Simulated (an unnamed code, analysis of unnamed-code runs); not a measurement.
**V_N (+1) in a 54-atom cell of AlN (F-43m)**

Aim: the structure, spin and electronic states of V_N in AlN (F-43m) with charge +1. The model is a cell of 54 host atoms with 1 N taken out.

Calculated with the unnamed code; plane-wave PAW DFT, PBE; relaxation and single points of a defect supercell at fixed charge in a uniform background.

### 1. The starting structure

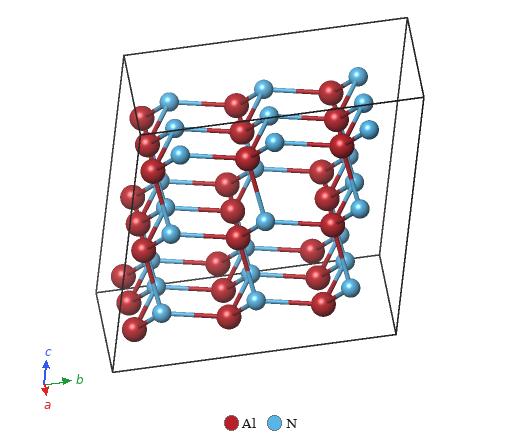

Start, viewed slightly off an axis; aluminium red, nitrogen blue.

The cell holds 53 atoms: 27 Al and 26 N. Its edges and angles: a = 9.339 Å, b = 9.339 Å, c = 9.339 Å, α = 60.0°, β = 60.0°, γ = 60.0°. It derives from AlN (space group F-43m). Nearest the centre at fractional (0.417, 0.417, 0.417): Al28 at 1.91 Å, Al32 at 1.91 Å, Al44 at 1.91 Å, Al27 at 1.91 Å, N45 at 3.11 Å, N33 at 3.11 Å, N43 at 3.11 Å, N29 at 3.11 Å. The cell carries charge +1.

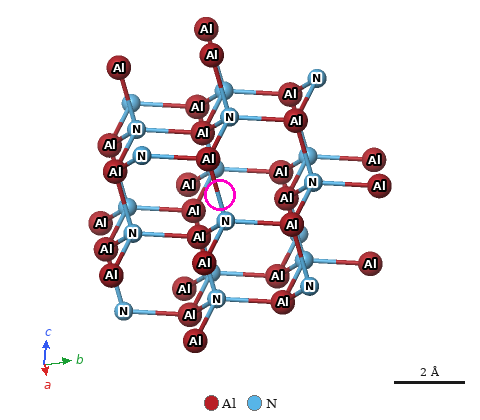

The atoms within 5 Å of the centre. A ring marks the centre wherever it is empty.

Coordinates:

```xyz
53
Lattice="0.0000 6.6037 6.6037 6.6037 0.0000 6.6037 6.6037 6.6037 0.0000" Properties=species:S:1:pos:R:3 pbc="T T T"
Al    0.0000    0.0000    0.0000
N     1.1006    1.1006    1.1006
Al    2.2012    2.2012    0.0000
N     3.3019    3.3019    1.1006
Al    4.4025    4.4025    0.0000
N     5.5031    5.5031    1.1006
Al    2.2012    0.0000    2.2012
N     3.3019    1.1006    3.3019
Al    4.4025    2.2012    2.2012
N     5.5031    3.3019    3.3019
Al    6.6037    4.4025    2.2012
N     7.7044    5.5031    3.3019
Al    4.4025    0.0000    4.4025
N     5.5031    1.1006    5.5031
Al    6.6037    2.2012    4.4025
N     7.7044    3.3019    5.5031
Al    8.8050    4.4025    4.4025
N     9.9056    5.5031    5.5031
Al    0.0000    2.2012    2.2012
N     1.1006    3.3019    3.3019
Al    2.2012    4.4025    2.2012
N     3.3019    5.5031    3.3019
Al    4.4025    6.6037    2.2012
N     5.5031    7.7044    3.3019
Al    2.2012    2.2012    4.4025
N     3.3019    3.3019    5.5031
Al    4.4025    4.4025    4.4025
Al    6.6037    6.6037    4.4025
N     7.7044    7.7044    5.5031
Al    4.4025    2.2012    6.6037
N     5.5031    3.3019    7.7044
Al    6.6037    4.4025    6.6037
N     7.7044    5.5031    7.7044
Al    8.8050    6.6037    6.6037
N     9.9056    7.7044    7.7044
Al    0.0000    4.4025    4.4025
N     1.1006    5.5031    5.5031
Al    2.2012    6.6037    4.4025
N     3.3019    7.7044    5.5031
Al    4.4025    8.8050    4.4025
N     5.5031    9.9056    5.5031
Al    2.2012    4.4025    6.6037
N     3.3019    5.5031    7.7044
Al    4.4025    6.6037    6.6037
N     5.5031    7.7044    7.7044
Al    6.6037    8.8050    6.6037
N     7.7044    9.9056    7.7044
Al    4.4025    4.4025    8.8050
N     5.5031    5.5031    9.9056
Al    6.6037    6.6037    8.8050
N     7.7044    7.7044    9.9056
Al    8.8050    8.8050    8.8050
N     9.9056    9.9056    9.9056
```

Screening for the image-charge correction: ε∞ = 4.64, ε0 = 8.51, computed on the host (DFPT, PBEsol, on the r2SCAN cell), and a cell off the functional's own equilibrium shifts the ionic part.

The cell's shortest repeat is 9.3 Å.

### 2. Geometry, PBE

Each atom starts 0.05 Å or so off its site in a random direction: a symmetric start keeps its symmetry, and would miss off-centre moves and Jahn–Teller distortions. Forces are taken at the zone centre alone. The cell holds 1 electron fewer than the neutral one, with a uniform background that keeps it neutral on the whole.

The input, qp1.relax_smeared/input.yaml:

```yaml
crystal:
  lattice:
    - [0.0, 2.20124979, 2.20124979]
    - [2.20124979, 0.0, 2.20124979]
    - [2.20124979, 2.20124979, 0.0]
  atoms:
    - { symbol: Al, position: [0.0, 0.0, 0.0] }
    - { symbol: "N", position: [0.25, 0.25, 0.25] }
  supercell: [3, 3, 3]
  defects: [{ vacancy: 27 }]
total_charge: 1
basis:
  ecutwfc: 420
  xc_grid: 2
hamiltonian:
  xc: pbe
  pseudopotentials: { kind: paw, paw: { folder: soft_1 } }
kpoints:
  mp_grid: { grid: [1, 1, 1] }
scf:
  occupations: { method: fermi_dirac, width: 0.01 }
  max_iter: 60
output:
  forces: true
  charged_corrections: { epsilon: 4.64, static_epsilon: 8.51 }
relax:
  f_tol: 0.01
  max_steps: 80
  random_displacement: { amplitude: 0.05, seed: 1736 }
checkpoint:
  write: "../qp1.relax_smeared.run"
  compress: false
  write_wavefunctions: true
  write_every: 100000
```

Command:

```bash
> dft run input.yaml --threads 4 --pin off --max-ram 7536MiB --backend cpu --events-out ev --progress --plain --runs-dir out
```

Numbers of over 12 decimals in the logs are rounded to 6 here.

The program printed:

```text
[... repeated set-up lines and file paths are left out, and long positions are rounded to six places ...]
Engine: dft, aarch64-unknown-linux-gnu
Pseudopotentials: kind: paw
Pseudopotential: Al, paw, valence charge 3, recommended cutoff 420 eV (normal), soft_1/Al.paw
Pseudopotential: N, paw, valence charge 5, recommended cutoff 420 eV (normal), soft_1/N.paw
Functional definition: PBE
  parameter kappa = 0.804
  parameter beta = 0.066725
  exchange = pbe_x(kappa = kappa, mu = beta*pi^2/3)
  correlation = pbe_c(beta = beta)
Crystal: 53 atoms, lattice volume = 575.972 Å³
Basis set: ecut = 420 eV, 11191 PW (Γ), exchange–correlation on 128×128×128 points (8 copies of the dense FFT grid, shifted against one another)
Bands: 158, of which v1, the nominal top of the filled ones, is band 105 counted from 1 (104 counted from 0)
Symmetry: 1 space group operations
k-points: 1
Non-local potential: Al, projectors of the file, l = 0: 2, l = 1: 2, l = 2: 1
Non-local potential: N, projectors of the file, l = 0: 2, l = 1: 2, l = 2: 1
PAW form: soft (Blöchl's): semilocal exchange-correlation on the pseudo side does not see the compensation charge
PAW one-centre angular grid: Al, 110 points (default); XC on 64 Gauss nodes
PAW one-centre angular grid: N, 110 points (default); XC on 64 Gauss nodes
Initial density: superposition of atomic densities (chi_scale 0.1, normalization cell, long waves kept (reshape's long-wave potential 0.18 eV rms))
Initial wavefunctions: pseudopotential atomic-orbital guess
Functional: x = pbe(κ = 0.804, μ = 0.219515), c = pbe(β = 0.066725)
SCF iter   1: F=—  HF=-24611.144295 eV  |F-HF|=—  |Δ(HF+E_count)|=         —  Δρ=1.41e-1  dr2=1.45e2  ethr=3.10e-3  ⟨swp⟩=7.0  Hψ=693  notcnv=0  defer=23
preconditioner: auto → Resta (q_TF=auto, 2.306 Å⁻¹)  ε∞=3.6  [insulator: Δε(μ)=3.956 eV  Ē_g=13.851 eV  σ=0.010 eV  W_gap=1.00  n_scr=112 (ndim 8)  ℏωp=22.4 eV  f_vac=0.000  D(μ)=0.00/eV (n_scr^D=0)  ε∞_Penn≈3.6]
SCF iter   2: F=—  HF=-24569.929155 eV  |F-HF|=—  |Δ(HF+E_count)|=    4.12e1  Δρ=4.70e-2  dr2=7.17e0  ethr=3.10e-3  ⟨swp⟩=3.0  Hψ=336  notcnv=0  defer=49
SCF iter   3: F=—  HF=-24568.824695 eV  |F-HF|=—  |Δ(HF+E_count)|=    1.10e0  Δρ=2.49e-2  dr2=2.12e0  ethr=3.10e-3  ⟨swp⟩=1.0  Hψ=182  notcnv=0  defer=49
SCF iter   4: F=—  HF=-24568.665551 eV  |F-HF|=—  |Δ(HF+E_count)|=   1.59e-1  Δρ=1.73e-3  dr2=1.30e-2  ethr=1.01e-3  ⟨swp⟩=2.0  Hψ=113  notcnv=0  defer=49
SCF iter   5: F=—  HF=-24568.675631 eV  |F-HF|=—  |Δ(HF+E_count)|=   1.01e-2  Δρ=3.97e-4  dr2=8.38e-4  ethr=6.18e-6  ⟨swp⟩=2.0  Hψ=204  notcnv=0  defer=49
SCF iter   6: F=—  HF=-24568.676239 eV  |F-HF|=—  |Δ(HF+E_count)|=   6.09e-4  Δρ=9.45e-5  dr2=4.64e-5  ethr=3.99e-7  ⟨swp⟩=2.0  Hψ=237  notcnv=0  defer=49
SCF iter   7: F=-24568.676245 eV  HF=-24568.676245 eV  |F-HF|=3.87e-7  |Δ(HF+E_count)|=   6.08e-6  Δρ=1.83e-5  dr2=1.70e-6  ethr=1.19e-9  ⟨swp⟩=3.0  Hψ=480  notcnv=0
SCF 1 converged in 7 iterations: F = -24568.676245 eV  dr2 = 1.70e-6
  greatest PAW one-centre occupation: 0.788 electrons in one spin orbital (limit 2), on the N atom at site 11 (counted from 0), in its partial waves of l = 0
relax step   1: F+E_penalty+E_count = -24568.67624489 eV  Δ(F+E_penalty+E_count) = +0.000e0 eV  max|allowed force component| = 1.817e0 eV/Å  Δτ_max = 0.0000 Å  (7 SCF iters, dr2 threshold 2.50e-6 eV, accepted)
[... the SCF cycles and remarks between the steps are left out from here to the last step ...]
relax step   2: F+E_penalty+E_count = -24569.88397255 eV  Δ(F+E_penalty+E_count) = -1.208e0 eV  max|allowed force component| = 1.026e0 eV/Å  Δτ_max = 0.1327 Å  (6 SCF iters, dr2 threshold 1.00e-4 eV, accepted)
relax step   3: F+E_penalty+E_count = -24570.36840420 eV  Δ(F+E_penalty+E_count) = -4.844e-1 eV  max|allowed force component| = 4.081e-2 eV/Å  Δτ_max = 0.0553 Å  (5 SCF iters, dr2 threshold 6.58e-5 eV, accepted)
relax step   4: F+E_penalty+E_count = -24570.36842191 eV  Δ(F+E_penalty+E_count) = -1.770e-5 eV  max|allowed force component| = 4.082e-2 eV/Å  Δτ_max = 0.0000 Å  (5 SCF iters, accepted)
relax step   5: F+E_penalty+E_count = -24570.36925370 eV  Δ(F+E_penalty+E_count) = -8.318e-4 eV  max|allowed force component| = 8.943e-4 eV/Å  Δτ_max = 0.0034 Å  (6 SCF iters, dr2 threshold 1.04e-7 eV, accepted)
iter 1 solved again at ethr=4.18e-11 eV; its pass at ethr=3.10e-3 eV (dr2=8.78e-8 eV) is discarded
SCF iter   1: F=—  HF=-24570.369699 eV  |F-HF|=—  |Δ(HF+E_count)|=         —  Δρ=4.70e-6  dr2=1.05e-7  ethr=4.18e-11  ⟨swp⟩=3.0  Hψ=545  notcnv=0  defer=49
SCF iter   2: F=—  HF=-24570.369254 eV  |F-HF|=—  |Δ(HF+E_count)|=   4.46e-4  Δρ=2.33e-6  dr2=2.79e-8  ethr=4.18e-11  ⟨swp⟩=2.0  Hψ=481  notcnv=0
SCF iter   3: F=-24570.369254 eV  HF=-24570.369254 eV  |F-HF|=2.18e-9  |Δ(HF+E_count)|=   1.23e-9  Δρ=1.45e-6  dr2=9.68e-9  ethr=1.33e-11  ⟨swp⟩=1.0  Hψ=342  notcnv=0
SCF 6 converged in 3 iterations: F = -24570.369254 eV  dr2 = 9.68e-9
relax step   6: F+E_penalty+E_count = -24570.36925370 eV  Δ(F+E_penalty+E_count) = -1.775e-9 eV  max|allowed force component| = 8.930e-4 eV/Å  Δτ_max = 0.0000 Å  (3 SCF iters, accepted)
NSCF: frozen V_eff on 1 k-points
the band table was solved once a step of the walk had ended and its energy, with any forces and stress, was formed, with the checks that follow a solve (912 applications of the Hamiltonian). They found nothing against the state; [...]
SCF converged after 3 iterations
Free energy (F): -24570.369254 eV
Harris-Foulkes:  -24570.369254 eV  (|F-HF|=2.18e-9)
Internal energy: -24570.369254 eV  (E = F + TS)
E sigma→0 (E₀):  -24570.369254 eV
Fermi energy:    8.765687 eV
--- Per-component energies (eV) ---
  E_band       = 359.453339
  E_kinetic    = 4072.964070
  E_local      = -5777.295733  (includes V_loc(G=0)·N_el)
  E_nonlocal   = 1158.566470
  E_hartree    = 2160.154688
  E_xc         = -2595.656313
  E_vxc        = -2788.291485  (∫ρ·V_xc dr)
  E_paw        = -16010.913377  (= ΣΔE_a)
  E_vpaw       = -626.822420  (= ΣTr[D̂ρ^β])
  E_aug_tail   = 0.022125  (compensation charges beyond the density's cutoff)
  E_ewald      = -7578.211182
  E_smearing   = -0.000000  (= −TS)
  E_closure    = -0.000000  (closes the sum)
  E_deformation_potential = 16.623354  (in the stress; not in F)
  Σ components = -24570.369254   (vs F -24570.369254, Δ=0.00e0)
--- Forces (eV/Å), atoms counted from 1 ---
  atom   1  Al    -0.00001515     0.00039345    -0.00004508
  atom   2  N      0.00000898    -0.00039906    -0.00007215
  [... 9 atoms left out ...]
  atom  12  N      0.00001317    -0.00004605     0.00012483
  [... 3 atoms left out ...]
  atom  16  N     -0.00038387     0.00023399    -0.00024163
  [... 10 atoms left out ...]
  atom  27  Al    -0.00072055    -0.00075936    -0.00064366
  atom  28  Al    -0.00016214     0.00038678     0.00059832
  atom  29  N     -0.00030858    -0.00008520    -0.00031361
  [... 2 atoms left out ...]
  atom  32  Al     0.00000588     0.00006655     0.00039998
  atom  33  N     -0.00021987     0.00008092     0.00023023
  [... 5 atoms left out ...]
  atom  39  N     -0.00007309    -0.00010918    -0.00044078
  [... 4 atoms left out ...]
  atom  44  Al     0.00015597     0.00056045    -0.00039771
  atom  45  N      0.00004972    -0.00004760     0.00042746
  [... 8 atoms left out ...]
  max |Σ_I F_I| component: 3.17e-5 eV/Å
--- Charged-cell corrections in eV (Makov–Payne, q = +1.000 e, ε = 8.510) ---
  F (periodic)     = -24570.369254  (uncorrected; the corrections below are reported, never added to it)
  E_corr1          = +0.293696  (monopole, q²α_M/2εL)
  F Makov-Payne    = -24570.075558  (F + E_corr1; no measured alignment; for a localised charge, not one spread in a band: unchecked)
  no potential alignment in this run, which stands beside a crystal: run the host's input off dft write-host-input, and read the two finished runs by dft place-levels (neither reads a slab, a wire or a sheet, whose cell leaves a vacuum)
--- Band table (eV) ---
  k-point 0: bands = ["-8.1057", "-6.8613", "-6.8612", "-6.8612", [... 150 left out ...] "16.9036", "16.9036", "16.9036", "17.6091"]
--- Relaxed structure (6 steps of the walk, 6 accepted, 0 SCFs on fresh bases) ---
  F+E_penalty+E_count = -24570.36925370 eV   max|allowed force component| = 8.930e-4 eV/Å
  atoms:
    - { symbol: Al, position: [0.000121, 0.000337, -0.000365] }
    - { symbol: N, position: [0.083645, 0.083862, 0.083158] }
    [... 9 atoms left out ...]
    - { symbol: N, position: [0.083583, 0.417675, 0.748871] }
    [... 3 atoms left out ...]
    - { symbol: N, position: [0.083586, 0.749572, 0.416970] }
    [... 10 atoms left out ...]
    - { symbol: Al, position: [0.330636, 0.330858, 0.330159] }
    - { symbol: Al, position: [0.330619, 0.330848, 0.675480] }
    - { symbol: N, position: [0.417446, 0.417668, 0.748874] }
    [... 2 atoms left out ...]
    - { symbol: Al, position: [0.330626, 0.676170, 0.330146] }
    - { symbol: N, position: [0.417444, 0.749563, 0.416975] }
    [... 5 atoms left out ...]
    - { symbol: N, position: [0.749347, 0.083812, 0.416965] }
    [... 4 atoms left out ...]
    - { symbol: Al, position: [0.675946, 0.330852, 0.330141] }
    - { symbol: N, position: [0.749338, 0.417661, 0.416979] }
    [... 8 atoms left out ...]
```

The job ended after 12 s (4 threads of Arm Neoverse V1, shared host; peak memory 0.63 GiB; 45 s of CPU time).

Step by step:

```tsv
step	energy less that of the first step (eV)	largest force component (eV/Å)
1	0.0000	1.8166
2	-1.2077	1.0264
3	-1.6922	0.0408
4	-1.6922	0.0408
5	-1.6930	0.0009
6	-1.6930	0.0009
```

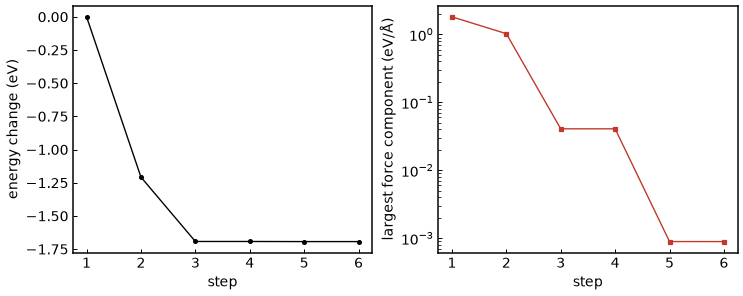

Energy and largest force along the relaxation.

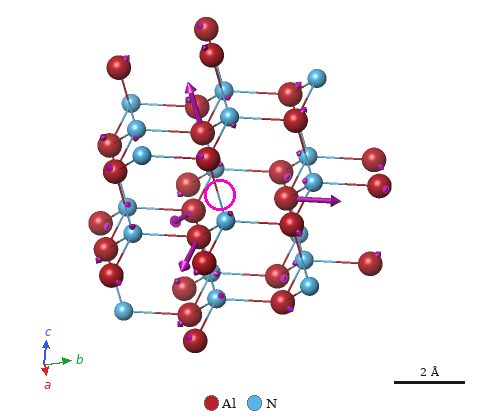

Displacements in the relaxation from the typed sites near the centre, exaggerated, the mean shift taken out; the longest in the cell stands for 0.07 Å. A ring marks the centre wherever it is empty.

The atoms that moved most (Å, from the sites as typed, ahead of the random displacement, the mean shift of all atoms taken out):

```tsv
atom	dx	dy	dz	length
Al28	0.040	0.040	-0.040	0.069
Al32	0.040	-0.040	0.040	0.069
Al44	-0.040	0.039	0.040	0.069
Al27	-0.039	-0.039	-0.039	0.068
Al48	0.001	0.001	0.011	0.011
Al42	-0.011	0.001	-0.001	0.011
Al17	0.011	0.001	0.001	0.011
Al46	-0.001	0.011	-0.001	0.011
```

The largest force component ends at 0.0009 eV/Å, within the tolerance of 0.01 eV/Å. The energy fell by 1.69 eV, counted from the randomly displaced start.

The atoms nearest to the centre after the run:

```tsv
atom	distance (Å)
Al27	1.970
Al28	1.974
Al44	1.977
Al32	1.979
N22	3.104
N10	3.105
N24	3.106
N12	3.107
N26	3.107
N39	3.108
N16	3.110
N29	3.111
N43	3.111
N31	3.112
N45	3.113
N33	3.114
```

(Part 1 of 2 ends here.)

[Logs are printed without paths, hosts, clocks, repeated set-up lines and the standing remarks that a program may print on its own settings, such as how far it seeks lower states.]

[Hosts, paths, dates, database ids (printed as entryN), source tags and the programs' standing remarks are cut or masked in the printed files.]

[A defect's name tells the site on which it was built; relaxed atoms can leave that site.]

[For some hosts the program warned that the k-mesh of the response run may be too coarse for force constants and the static dielectric constant; such warnings are not shown here.]
